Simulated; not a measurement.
# SiO+ (sextet): inputs that go wrong

2 inputs are run for SiO+ (sextet) as typed; the log has to tell whether the result can be used and what must change.

Method: the settings change from run to run; program: unnamed code, Gaussian basis.

9 further runs of the same task are left out: 5 that didn't finish, 4 set aside as unsound or not needed.

### Step 1. The geometry

The geometry is a PBE0/def2-TZVP stationary point (not a proven minimum) of the parent state, kept for this charge and spin.

2 atoms, charge 1, spin multiplicity 6.

Atoms are counted from 1 here; the program's logs count them from 0.

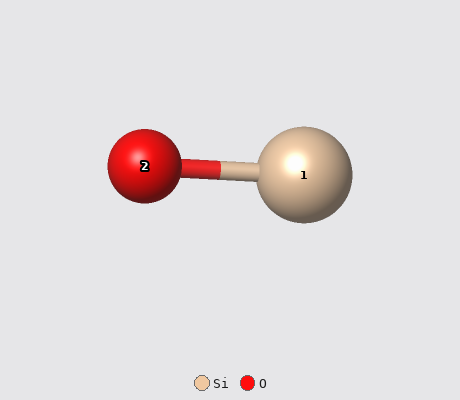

The geometry (silicon light orange, oxygen red); atoms are numbered from 1 in the order of the file.

### Step 2. Try 1

The input, in.yaml:

```yaml
crystal:
  periodic: [false, false, false]
  atoms:
    - {symbol: Si, position_ang: [0.000000, 0.000000, 0.000000]}
    - {symbol: O, position_ang: [0.000000, 0.000000, 1.713500]}
basis:
  gaussian: {orbitals: STO-3G}
total_charge: 1
magnetization: {spin_polarized: false, initial_magnetization: 5}
correlation: {method: sc_nevpt2, electrons: valence, active_space: {window: {electrons: 7, orbitals: 6}}}
scf: {lower_state_search: light}
output: {forces: true}
```

Command:

```sh
$ dft run in.yaml --threads 1 --pin off --events-out ev --progress --plain --max-ram 2393MiB
```

Standard output:

```text
Functional definition: HF
  name "HF"
  cite "Fock, Z. Phys. 61, 126 (1930) doi:10.1007/BF01340294"
  parent pbe
  exchange = exact_x
  correlation = 0
161 factors; integrals over basis functions are off by at most 2.3e-5 eV
mean field evaluation 1: about -9768.6118 eV, gradient 6.2e0 eV
mean field evaluation 2: about -9768.6445 eV, gradient 6.2e0 eV
mean field evaluation 4: about -9769.1912 eV, gradient 4.6e-1 eV
mean field evaluation 8: about -9769.1946 eV, gradient 2.1e-5 eV
mean field -9769.19463124 eV, -359.0112808999 hartree, gradient 2.4e-6 eV, S^2 8.750000; 0 other end points of the search recorded, 0 dependent functions left out
reference -9769.19463124 eV, -359.0112808999 hartree; 13, 8 occupied and 1, 6 virtual orbitals, 161 factors
state -9769.19463124 eV, -359.0112808999 hartree
state -9769.19463124 eV, -359.0112808999 hartree; corrected -9769.39185745 eV, -359.0185288298 hartree
WARN: 1 active orbitals are nearly empty or full. The corrections depend on them more than the energy does, and are more stable in an active space without them
the calculation of the forces begins
Error: an active orbital is full or empty, and SC-NEVPT2 has no forces then: leave it out of the active space
```

It took 0.09 s on 1 thread of Intel Xeon 6975P-C, shared host.

Diagnosis: The run stopped with an error. It says: «an active orbital is full or empty, and SC-NEVPT2 has no forces then: leave it out of the active space». Cure: drop the forces, or choose an active space whose orbitals are all partly filled.

### Step 3. Try 2

The input, in.yaml:

```yaml
crystal:
  periodic: [false, false, false]
  atoms:
    - {symbol: Si, position_ang: [0.000000, 0.000000, 0.000000]}
    - {symbol: O, position_ang: [0.000000, 0.000000, 1.713500]}
basis:
  gaussian: {orbitals: 6-31G}
total_charge: 1
magnetization: {spin_polarized: true, initial_magnetization: 5}
hamiltonian: {xc: {name: r2SCAN}}
correlation: {method: ccsd, electrons: outside_noble_gas}
accuracy: high
frozen_core: true
```

Same command.

Standard output:

```text
Error: YAML parse error: error: line 13 column 1: unknown field `frozen_core`, expected one of crystal, accuracy, basis, kpoints, hamiltonian, magnetization, projection, total_charge, correlation, batch, efield, external_charges, scf, relax, neb, saddle, md, ramp, phonons, dielectric, real_time, elastic, magnetic_configurations, gw, evaluate, workflow, output, checkpoint, execution
  --> <input>:13:1
   |
11 | correlation: {method: ccsd, electrons: outside_noble_gas}
12 | accuracy: high
13 | frozen_core: true
   | ^ unknown field `frozen_core`, expected one of crystal, accuracy, basis, kpoints, hamiltonian, magnetization, projection, total_charge, correlation, batch, efield, external_charges, scf, relax, neb, saddle, md, ramp, phonons, dielectric, real_time, elastic, magnetic_configurations, gw, evaluate, workflow, output, checkpoint, execution
```

It took 0.03 s on 1 thread of Intel Xeon 6975P-C, shared host.

What is wrong: The run was refused. The input holds a key that the program doesn't read here. To mend it, remove it or spell it as the reference does.

### Step 4. Summary

```csv
try,level,ended,cause,time
1,"NEVPT2(7,6)/STO-3G",stopped by an error,"an active orbital is full or empty, and SC-NEVPT2 has no forces then: leave it out of the active space",0.09 s
2,CCSD/6-31G,refused,the input holds a key that the program doesn't read here,0.03 s
```

1 stopped by an error, 1 refused.
